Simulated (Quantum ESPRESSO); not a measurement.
PtTeSe: single-point calculation (part 1 of 2)

System: PtTeSe (3 atoms in the cell).
Method: Kohn-Sham DFT of a periodic cell, LDA, DFT+U, GBRV 1.5 LDA, spin-polarised (Quantum ESPRESSO 7.5).

The structure derives from a Materials Project entry.

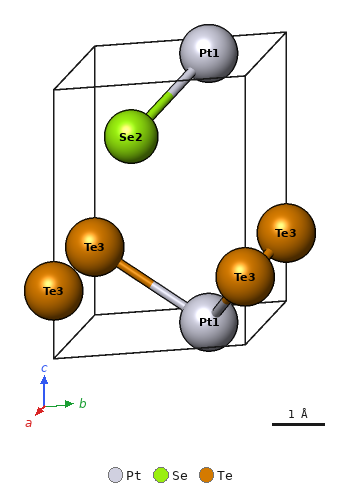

Fig. 1: The structure as given in the input (ball-and-stick view of the cell of the calculation, seen slightly off an axis; atoms are numbered from 1 in the order of the input). Near neighbours in the crystal (not all of them lie inside the picture): Pt has 3 Se at 2.59 Å and 3 Te at 2.65 Å; Se has 3 Pt at 2.59 Å; Te has 3 Pt at 2.65 Å.

## Input file
```
&CONTROL
  calculation = 'scf'
  prefix = 'pwscf'
  outdir = './tmp'
  pseudo_dir = './pseudo'
  tprnfor = .true.
  tstress = .true.
  disk_io = 'nowf'
/
&SYSTEM
  ibrav = 0
  nat = 3
  ntyp = 3
  ecutwfc = 45
  ecutrho = 360
  nbnd = 24
  occupations = 'smearing'
  smearing = 'gaussian'
  degauss = 0.00367493
  nspin = 2
  starting_magnetization(1) = 0.25
  starting_magnetization(2) = 0
  starting_magnetization(3) = 0
  tot_magnetization = 4
/
&ELECTRONS
  conv_thr = 1.2d-07
  electron_maxstep = 100
  mixing_beta = 0.3
  mixing_ndim = 12
/
ATOMIC_SPECIES
Pt   195.0840 pt_lda_v1.4.uspp.F.UPF
Se    78.9710 se_lda_v1.uspp.F.UPF
Te   127.6000 te_lda_v1.uspp.F.UPF
CELL_PARAMETERS angstrom
   3.9076679000    0.0000000000    0.0000000000
  -1.9538339500    3.3841396700    0.0000000000
   0.0000000000    0.0000000000    5.3424151500
ATOMIC_POSITIONS crystal
Pt     0.3333333333    0.6666666667    0.9924856600
Se     0.6666666667    0.3333333333    0.7548986700
Te     0.0000000000    0.0000000000    0.2526146700
K_POINTS automatic
3 3 2 0 0 0
HUBBARD {atomic}
U Pt-5d 6.0
```

Hardware: 1 thread of Arm Neoverse V1, 24 GiB of memory available, shared host.

Command:
```bash
OMP_NUM_THREADS=1 pw.x -in pw.in > pw.out
```

## What the program printed
```
This program is part of the open-source Quantum ESPRESSO suite
     for quantum simulation of materials; please cite
         "P. Giannozzi et al., J. Phys.:Condens. Matter 21 395502 (2009);
         "P. Giannozzi et al., J. Phys.:Condens. Matter 29 465901 (2017);
         "P. Giannozzi et al., J. Chem. Phys. 152 154105 (2020);
          URL
     in publications or presentations arising from this work. More details at

     Message from routine setup:
     using ibrav=0 with symmetry is DISCOURAGED, use correct ibrav instead

     G-vector sticks info
     --------------------
     sticks:   dense  smooth     PW     G-vecs:    dense   smooth      PW
     Sum        1357     673    199                54877    19375    3209

     Using Slab Decomposition

     bravais-lattice index     =            0
     lattice parameter (alat)  =       7.3844  a.u.
     unit-cell volume          =     476.7604 (a.u.)^3
     number of atoms/cell      =            3
     number of atomic types    =            3
     number of electrons       =        28.00 (up:  16.00, down:  12.00)
     number of Kohn-Sham states=           24
     kinetic-energy cutoff     =      45.0000  Ry
     charge density cutoff     =     360.0000  Ry
     scf convergence threshold =      1.2E-07
     mixing beta               =       0.3000
     number of iterations used =           12  plain     mixing
     Exchange-correlation= SLA  PZ   NOGX NOGC
                           (   1   1   0   0   0   0   0)
     Hubbard projectors: atomic
     Hubbard parameters of DFT+U (Dudarev formulation) in eV:
     U(Pt-5d) =  6.0000

     Internal variables: lda_plus_u =T, lda_plus_u_kind = 0

     Internal variables: orbital_resolved =F, hub_pot_fix =F, apply_U = F

     celldm(1)=   7.384422  celldm(2)=   0.000000  celldm(3)=   0.000000
     celldm(4)=   0.000000  celldm(5)=   0.000000  celldm(6)=   0.000000

     crystal axes: (cart. coord. in units of alat)
               a(1) = (   1.000000   0.000000   0.000000 )
               a(2) = (  -0.500000   0.866025   0.000000 )
               a(3) = (   0.000000   0.000000   1.367162 )

     reciprocal axes: (cart. coord. in units 2 pi/alat)
               b(1) = (  1.000000  0.577350 -0.000000 )
               b(2) = (  0.000000  1.154701  0.000000 )
               b(3) = (  0.000000 -0.000000  0.731442 )

     PseudoPot. # 1 for Pt read from file:
     pt_lda_v1.4.uspp.F.UPF
     Pseudo is Ultrasoft + core correction, Zval = 16.0
     Generated by new atomic code, or converted to UPF format
     Using radial grid of  985 points,  6 beta functions with:
                l(1) =   0
                l(2) =   0
                l(3) =   1
                l(4) =   1
                l(5) =   2
                l(6) =   2
     Q(r) pseudized with  8 coefficients,  rinner =    1.300   1.300   1.300
                                                       1.300   1.300

     PseudoPot. # 2 for Se read from file:
     se_lda_v1.uspp.F.UPF
     Pseudo is Ultrasoft + core correction, Zval =  6.0
     Generated by new atomic code, or converted to UPF format
     Using radial grid of  877 points,  6 beta functions with:
                l(1) =   0
                l(2) =   0
                l(3) =   1
                l(4) =   1
                l(5) =   2
                l(6) =   2
     Q(r) pseudized with  8 coefficients,  rinner =    1.300   1.300   1.300
                                                       1.300   1.300

     PseudoPot. # 3 for Te read from file:
     te_lda_v1.uspp.F.UPF
     Pseudo is Ultrasoft + core correction, Zval =  6.0
     Generated by new atomic code, or converted to UPF format
     Using radial grid of  891 points,  5 beta functions with:
                l(1) =   0
                l(2) =   0
                l(3) =   1
                l(4) =   1
                l(5) =   2
     Q(r) pseudized with  6 coefficients,  rinner =    1.800   1.800   1.800
                                                       1.800   1.800

     atomic species   valence    mass     pseudopotential
     Pt               16.00   195.08400     Pt( 1.00)
     Se                6.00    78.97100     Se( 1.00)
     Te                6.00   127.60000     Te( 1.00)

     Starting magnetic structure
     atomic species   magnetization
     Pt              0.250
     Se              0.000
     Te              0.000

      6 Sym. Ops. (no inversion) found

   Cartesian axes

     site n.     atom                  positions (alat units)
         1        Pt     tau(   1) = (  -0.0000000   0.5773503   1.3568887  )
         2        Se     tau(   2) = (   0.5000000   0.2886751   1.0320688  )
         3        Te     tau(   3) = (   0.0000000   0.0000000   0.3453652  )

     number of k points=     6  Gaussian smearing, width (Ry)=  0.0037
                       cart. coord. in units 2pi/alat
        k(    1) = (   0.0000000   0.0000000   0.0000000), wk =   0.0555556
        k(    2) = (   0.0000000   0.0000000  -0.3657211), wk =   0.0555556
        k(    3) = (   0.0000000   0.3849002   0.0000000), wk =   0.3333333
        k(    4) = (   0.0000000   0.3849002  -0.3657211), wk =   0.3333333
        k(    5) = (   0.3333333   0.5773503   0.0000000), wk =   0.1111111
        k(    6) = (   0.3333333   0.5773503  -0.3657211), wk =   0.1111111

     Dense  grid:    54877 G-vectors     FFT dimensions: (  45,  45,  64)

     Smooth grid:    19375 G-vectors     FFT dimensions: (  32,  32,  45)

     Generating pointlists ...
     new r_m :   0.2733 (alat units)  2.0179 (a.u.) for type    1
     new r_m :   0.2733 (alat units)  2.0179 (a.u.) for type    2
     new r_m :   0.2797 (alat units)  2.0655 (a.u.) for type    3

     Initial potential from superposition of free atoms

     starting charge      27.4997, renormalised to      28.0000

     negative rho (up, down):  1.135E-01 6.796E-02

     STARTING HUBBARD OCCUPATIONS:

     =================== HUBBARD OCCUPATIONS ===================
     ------------------------ ATOM    1 ------------------------
     Tr[ns(  1)] (up, down, total) =   5.00000  4.50000  9.50000
     Atomic magnetic moment for atom   1 =   0.50000
     SPIN  1
     eigenvalues:
       1.000  1.000  1.000  1.000  1.000
     eigenvectors (columns):
       1.000  0.000  0.000  0.000  0.000
       0.000  1.000  0.000  0.000  0.000
       0.000  0.000  1.000  0.000  0.000
       0.000  0.000  0.000  1.000  0.000
       0.000  0.000  0.000  0.000  1.000
     occupation matrix ns (before diag.):
       1.000  0.000  0.000  0.000  0.000
       0.000  1.000  0.000  0.000  0.000
       0.000  0.000  1.000  0.000  0.000
       0.000  0.000  0.000  1.000  0.000
       0.000  0.000  0.000  0.000  1.000
     SPIN  2
     eigenvalues:
       0.900  0.900  0.900  0.900  0.900
     eigenvectors (columns):
       1.000  0.000  0.000  0.000  0.000
       0.000  1.000  0.000  0.000  0.000
       0.000  0.000  1.000  0.000  0.000
       0.000  0.000  0.000  1.000  0.000
       0.000  0.000  0.000  0.000  1.000
     occupation matrix ns (before diag.):
       0.900  0.000  0.000  0.000  0.000
       0.000  0.900  0.000  0.000  0.000
       0.000  0.000  0.900  0.000  0.000
       0.000  0.000  0.000  0.900  0.000
       0.000  0.000  0.000  0.000  0.900

     Number of occupied Hubbard levels =    9.5000

     Atomic wfc used for Hubbard projectors are NOT orthogonalized

     Starting wfcs are   20 randomized atomic wfcs +    4 random wfcs

     Self-consistent Calculation

     iteration #  1     ecut=    45.00 Ry     beta= 0.30
     Davidson diagonalization with overlap
     ethr =  1.00E-02,  avg # of iterations =  5.2

     =================== HUBBARD OCCUPATIONS ===================
     ------------------------ ATOM    1 ------------------------
     Tr[ns(  1)] (up, down, total) =   4.91418  3.28915  8.20333
     Atomic magnetic moment for atom   1 =   1.62503
     SPIN  1
     eigenvalues:
       0.980  0.980  0.984  0.986  0.986
     eigenvectors (columns):
      -0.000 -0.000  1.000 -0.000  0.000
       0.008  0.016 -0.000 -0.955  0.298
       0.016 -0.008 -0.000  0.298  0.955
       0.895 -0.446  0.000 -0.005 -0.017
       0.446  0.895  0.000  0.017 -0.005
     occupation matrix ns (before diag.):
       0.984  0.000  0.000  0.000  0.000
       0.000  0.986  0.000 -0.000 -0.000
       0.000  0.000  0.986 -0.000  0.000
       0.000 -0.000 -0.000  0.980 -0.000
       0.000 -0.000  0.000 -0.000  0.980
     SPIN  2
     eigenvalues:
       0.597  0.597  0.678  0.709  0.709
     eigenvectors (columns):
      -0.000 -0.000 -1.000 -0.000 -0.000
       0.062  0.108  0.000 -0.920 -0.371
       0.108 -0.062  0.000  0.371 -0.920
       0.861 -0.493 -0.000 -0.047  0.115
       0.493  0.861 -0.000  0.115  0.047
     occupation matrix ns (before diag.):
       0.678  0.000  0.000  0.000  0.000
       0.000  0.707  0.000 -0.000 -0.014
       0.000  0.000  0.707 -0.014  0.000
       0.000 -0.000 -0.014  0.598 -0.000
       0.000 -0.014  0.000 -0.000  0.598

     Number of occupied Hubbard levels =    8.2033

     negative rho (up, down):  1.054E-01 6.935E-02

     total energy              =    -279.67726802 Ry
     estimated scf accuracy    <       1.50004176 Ry

     total magnetization       =     4.00 Bohr mag/cell
     absolute magnetization    =     4.03 Bohr mag/cell

     iteration #  2     ecut=    45.00 Ry     beta= 0.30
     Davidson diagonalization with overlap
     ethr =  5.36E-03,  avg # of iterations =  2.1

     negative rho (up, down):  1.027E-01 7.218E-02

     total energy              =    -280.02819878 Ry
     estimated scf accuracy    <       0.49966839 Ry

     total magnetization       =     4.00 Bohr mag/cell
     absolute magnetization    =     4.02 Bohr mag/cell

     iteration #  3     ecut=    45.00 Ry     beta= 0.30
     Davidson diagonalization with overlap
     ethr =  1.78E-03,  avg # of iterations =  1.0

     negative rho (up, down):  9.493E-02 7.772E-02

     total energy              =    -280.11408163 Ry
     estimated scf accuracy    <       0.10215057 Ry

     total magnetization       =     4.00 Bohr mag/cell
     absolute magnetization    =     4.02 Bohr mag/cell

     iteration #  4     ecut=    45.00 Ry     beta= 0.30
     Davidson diagonalization with overlap
     ethr =  3.65E-04,  avg # of iterations =  1.7

     negative rho (up, down):  9.048E-02 8.134E-02

     total energy              =    -280.14160680 Ry
     estimated scf accuracy    <       0.01910526 Ry

     total magnetization       =     4.00 Bohr mag/cell
     absolute magnetization    =     4.02 Bohr mag/cell

     iteration #  5     ecut=    45.00 Ry     beta= 0.30
     Davidson diagonalization with overlap
     ethr =  6.82E-05,  avg # of iterations =  3.1

     negative rho (up, down):  8.929E-02 8.250E-02

     total energy              =    -280.14570837 Ry
     estimated scf accuracy    <       0.00355957 Ry

     total magnetization       =     4.00 Bohr mag/cell
     absolute magnetization    =     4.01 Bohr mag/cell

     iteration #  6     ecut=    45.00 Ry     beta= 0.30
     Davidson diagonalization with overlap
     ethr =  1.27E-05,  avg # of iterations =  3.5
```

Time and hardware: the LDA+U single point behind this (3 atoms in its input) took 27 s of wall time on one thread of Arm Neoverse V1. The machine was shared, so the time is rough.
